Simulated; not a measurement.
# Run report: GaN, single-point calculation

GaN (P3m1, 4 atoms in the cell), computed with DFT, PBE, plane waves, PAW, no spin polarisation.

The structure derives from an entry of the Crystallography Open Database. Figures and captions count atoms from 1; the log counts them from 0 in places.

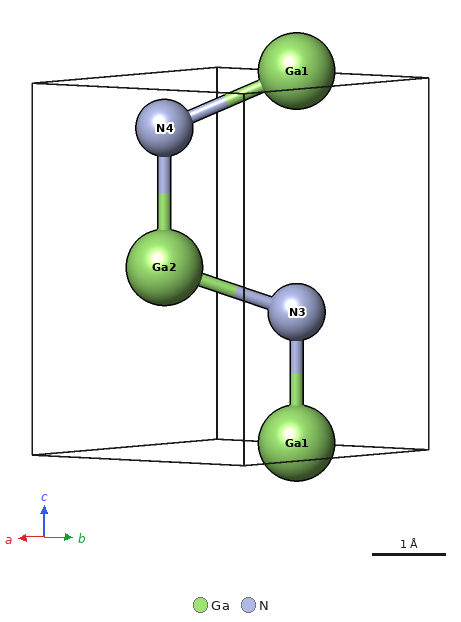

*The input geometry (ball-and-stick view of the cell of the calculation, seen at an oblique angle; atoms are numbered from 1 in the order of the input). An atom can appear more than once, as a periodic image.*

Near neighbours in the periodic cell (some may lie outside the picture): Ga has 4 N at 1.82 to 1.99 Å; N has 4 Ga at 1.82 to 1.99 Å.

### Input file
```yaml
crystal:
  lattice:
    - [3.1799996605, 0.0, 0.0]
    - [-1.5899998303, 2.75396049, 0.0]
    - [0.0, 0.0, 5.166]
  atoms:
    - { symbol: Ga, position: [0.3333333333, 0.6666666667, 0.0232288037] }
    - { symbol: Ga, position: [0.6666666667, 0.3333333333, 0.5] }
    - { symbol: "N", position: [0.3333333333, 0.6666666667, 0.375] }
    - { symbol: "N", position: [0.6666666667, 0.3333333333, 0.875] }
basis:
  ecutwfc: "600 eV"
kpoints:
  mp_grid: { grid: [12, 12, 6] }
hamiltonian:
  xc: pbe
scf:
  occupations: { method: gaussian, width: 0.1 }
  lower_state_search: light
output:
  forces: true
  eigenvalues: true
  stress: true
```

Run as:
```bash
dft run input.yaml --threads 2 --pin off --max-ram 5120MiB --backend cpu --events-out ev --progress --plain --runs-dir out
```

### Log
```
Engine: dft, x86_64-unknown-linux-gnu
Pseudopotentials: kind: paw
Pseudopotential: Ga, paw, valence charge 13, recommended cutoff 420 eV (normal), Ga.paw
Pseudopotential: N, paw, valence charge 5, recommended cutoff 420 eV (normal), N.paw
Functional definition: PBE
  parameter kappa = 0.804
  parameter beta = 0.06672455060314922
  exchange = pbe_x(kappa = kappa, mu = beta*pi^2/3)
  correlation = pbe_c(beta = beta)
Crystal: 4 atoms, lattice volume = 45.242 Å³
Basis set: ecut = 600 eV, 1521 PW (Γ), exchange–correlation on 54×54×90 points (8 copies of the dense FFT grid, shifted against one another)
Bands: 22, of which v1, the nominal top of the filled ones, is band 18 counted from 1 (17 counted from 0)
Symmetry: 6 space group operations
Space group: P3m1 (ITA 156), of the structure as read, at distance tolerance 3.6e-5 Å
k-points: 100 of 864 (time reversal used)
Non-local potential: Ga, projectors of the file, l = 0: 2, l = 1: 2, l = 2: 3, l = 3: 1
Non-local potential: N, projectors of the file, l = 0: 2, l = 1: 2, l = 2: 1
PAW form: soft (Blöchl's): semilocal exchange-correlation on the pseudo side does not see the compensation charge
PAW one-centre angular grid: Ga, 590 points (default); XC on 64 Gauss nodes
PAW one-centre angular grid: N, 110 points (default); XC on 64 Gauss nodes
Initial density: superposition of atomic densities (neutral atoms: chi_scale 0, normalization atom), corrected by the library's trained network
Initial wavefunctions: pseudopotential atomic-orbital guess
Functional: x = pbe(κ = 0.804, μ = 0.2195149727645171), c = pbe(β = 0.06672455060314922)
SCF iter   1: F=—  HF=-8335.617079 eV  |F-HF|=—  |Δ(HF+E_count)|=         —  Δρ=1.13e-3  dr2=2.57e-4  ethr=1.77e-3  ⟨swp⟩=5.0  Hψ=9093  notcnv=0
preconditioner: auto → Resta (q_TF=auto, 2.626 Å⁻¹)  ε∞=5.0  [insulator: Δε(μ)=1.701 eV  Ē_g=16.628 eV  σ=0.100 eV  W_gap=1.00  n_scr=22 (ndim 8)  ℏωp=33.1 eV  f_vac=0.006  D(μ)=0.00/eV (n_scr^D=0)  ε∞_Penn≈5.0]
SCF iter   2: F=—  HF=-8335.617419 eV  |F-HF|=—  |Δ(HF+E_count)|=   3.40e-4  Δρ=6.46e-4  dr2=9.13e-5  ethr=7.14e-7  ⟨swp⟩=2.7  Hψ=5171  notcnv=0
SCF iter   3: F=—  HF=-8335.617557 eV  |F-HF|=—  |Δ(HF+E_count)|=   1.38e-4  Δρ=2.39e-4  dr2=2.17e-5  ethr=2.54e-7  ⟨swp⟩=2.5  Hψ=3993  notcnv=0
SCF iter   4: F=—  HF=-8335.617554 eV  |F-HF|=—  |Δ(HF+E_count)|=   2.46e-6  Δρ=7.07e-5  dr2=1.86e-6  ethr=6.04e-8  ⟨swp⟩=2.0  Hψ=3948  notcnv=0
SCF iter   5: F=—  HF=-8335.617555 eV  |F-HF|=—  |Δ(HF+E_count)|=   9.13e-7  Δρ=3.43e-5  dr2=4.95e-7  ethr=5.16e-9  ⟨swp⟩=2.0  Hψ=3877  notcnv=0
SCF iter   6: F=—  HF=-8335.617556 eV  |F-HF|=—  |Δ(HF+E_count)|=   3.63e-7  Δρ=2.46e-5  dr2=2.51e-7  ethr=1.37e-9  ⟨swp⟩=2.0  Hψ=3977  notcnv=0
SCF iter   7: F=-8335.617556 eV  HF=-8335.617556 eV  |F-HF|=4.82e-9  |Δ(HF+E_count)|=  6.26e-10  Δρ=7.58e-6  dr2=2.55e-8  ethr=2.78e-10  ⟨swp⟩=3.1  Hψ=9882  notcnv=0
SCF 1 converged in 7 iterations: F = -8335.617556 eV  dr2 = 2.55e-8
  greatest PAW one-centre occupation: 0.995 electrons in one spin orbital (limit 2), on the Ga atom at site 0 (counted from 0), in its partial waves of l = 2
```

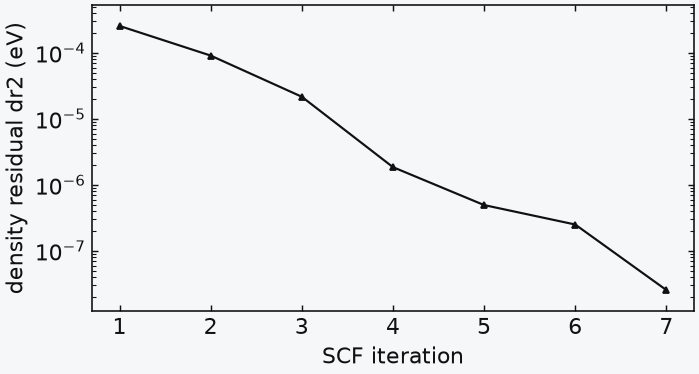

*Convergence of the self-consistent field: density residual dr2 against the SCF iteration.*

The residual falls at every step.

```
SCF converged after 7 iterations
Free energy (F): -8335.617556 eV
Harris-Foulkes:  -8335.617556 eV  (|F-HF|=4.82e-9)
Internal energy: -8335.617556 eV  (E = F + TS)
E sigma→0 (E₀):  -8335.617556 eV
Fermi energy:    10.902496 eV
--- Per-component energies (eV) ---
  E_band       = -6.376071
  E_kinetic    = 495.254488
  E_local      = -3900.058795  (includes V_loc(G=0)·N_el)
  E_nonlocal   = 949.853804
  E_hartree    = 1796.533811
  E_xc         = -257.988343
  E_vxc        = -268.789895  (∫ρ·V_xc dr)
  E_paw        = -4241.242889  (= ΣΔE_a)
  E_vpaw       = -875.702323  (= ΣTr[D̂ρ^β])
  E_aug_tail   = 0.000029  (compensation charges beyond the density's cutoff)
  E_ewald      = -3177.969660
  E_smearing   = -0.000000  (= −TS)
  E_closure    = -0.000000  (closes the sum)
  Σ components = -8335.617556   (vs F -8335.617556, Δ=0.00e0)
--- Forces (eV/Å), atoms counted from 1 ---
  atom   1  Ga     0.00000000     0.00000000    -3.31612259
  atom   2  Ga    -0.00000000    -0.00000000     0.88077581
  atom   3  N     -0.00000000     0.00000000     1.65959797
  atom   4  N     -0.00000000    -0.00000000     0.77574054
  max |Σ_I F_I| component: 8.27e-6 eV/Å
--- Stress (GPa, compression-positive) ---
        4.579885       0.000000      -0.000000
        0.000000       4.579885      -0.000000
       -0.000000      -0.000000      16.420208
  P = ⅓ Tr σ = 8.5267 GPa (85.267 kbar)
--- Band table (eV; the first three rows and the last of 100) ---
  k-point 0: bands = ["-6.4479", "-5.1179", "-3.8100", "-3.8100", "-3.7179", "-3.5387", "-3.5387", "-3.4246", "-3.4246", "-3.2085", "-3.2085", "-2.0062", "2.5064", "8.6360", "8.6360", "9.6493", "10.0437", "10.0437", "11.7573", "14.2919", "19.0314", "19.7385"]
  k-point 1: bands = ["-6.3872", "-5.1225", "-3.8105", "-3.8105", "-3.7016", "-3.5432", "-3.5432", "-3.4189", "-3.4189", "-3.2097", "-3.2097", "-2.3085", "3.0355", "8.6902", "8.6902", "8.8662", "9.9813", "9.9813", "12.4022", "14.3382", "18.8502", "19.7661"]
  k-point 2: bands = ["-6.2507", "-5.1385", "-3.8113", "-3.8113", "-3.6320", "-3.5517", "-3.5517", "-3.4078", "-3.4078", "-3.2125", "-3.2125", "-2.8705", "4.2752", "7.4411", "8.8182", "8.8182", "9.8369", "9.8369", "13.3581", "14.4081", "18.4737", "19.2440"]
  k-point 99: bands = ["-5.5870", "-4.7600", "-3.6948", "-3.6435", "-3.5907", "-3.5586", "-3.4004", "-3.3729", "-3.2801", "-3.2450", "-1.7369", "-1.4564", "3.3657", "3.9757", "5.2640", "6.1603", "8.0965", "8.4225", "16.0725", "16.6501", "16.8413", "17.2051"]
```

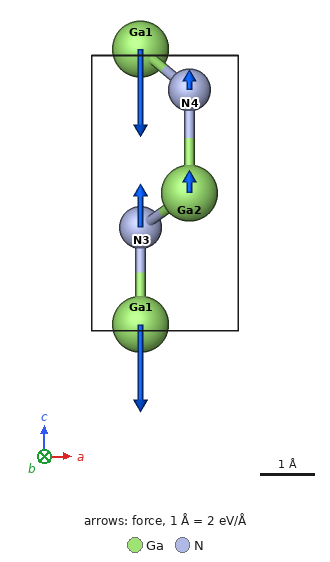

*Forces on the atoms as blue arrows (ball-and-stick view of the cell of the calculation, along the b axis; atoms are numbered from 1 in the order of the input).*

The largest act on Ga1 (3.32 eV/Å); N3 (1.66 eV/Å). The geometry is not a stationary point of this energy.

### Summary

```json
{"quantity": "outcome", "value": "converged"}
{"quantity": "space group (tolerance 0.01 Å)", "value": "P3m1 (156)"}
{"quantity": "electrons treated", "value": "36"}
{"quantity": "free energy", "value": "−8335.6176 eV"}
{"quantity": "Fermi energy", "value": "10.902 eV"}
{"quantity": "gap on the k-point mesh", "value": "1.71 eV"}
{"quantity": "pressure", "value": "8.53 GPa"}
{"quantity": "largest force (length of the vector)", "value": "3.316 eV/Å"}
{"quantity": "hardware", "value": "2 threads of Intel Xeon (Sapphire Rapids), 32 GiB of memory available, shared host"}
{"quantity": "wall time", "value": "5.2 s (CPU time 10 s)"}
{"quantity": "peak memory", "value": "0.53 GiB"}
```

### Notes

Settings chosen away from the usual ones: scf.occupations.width set to 0.1 (from 0.05); basis.ecutwfc set to 600 eV (from 420); scf.lower_state_search set to light.
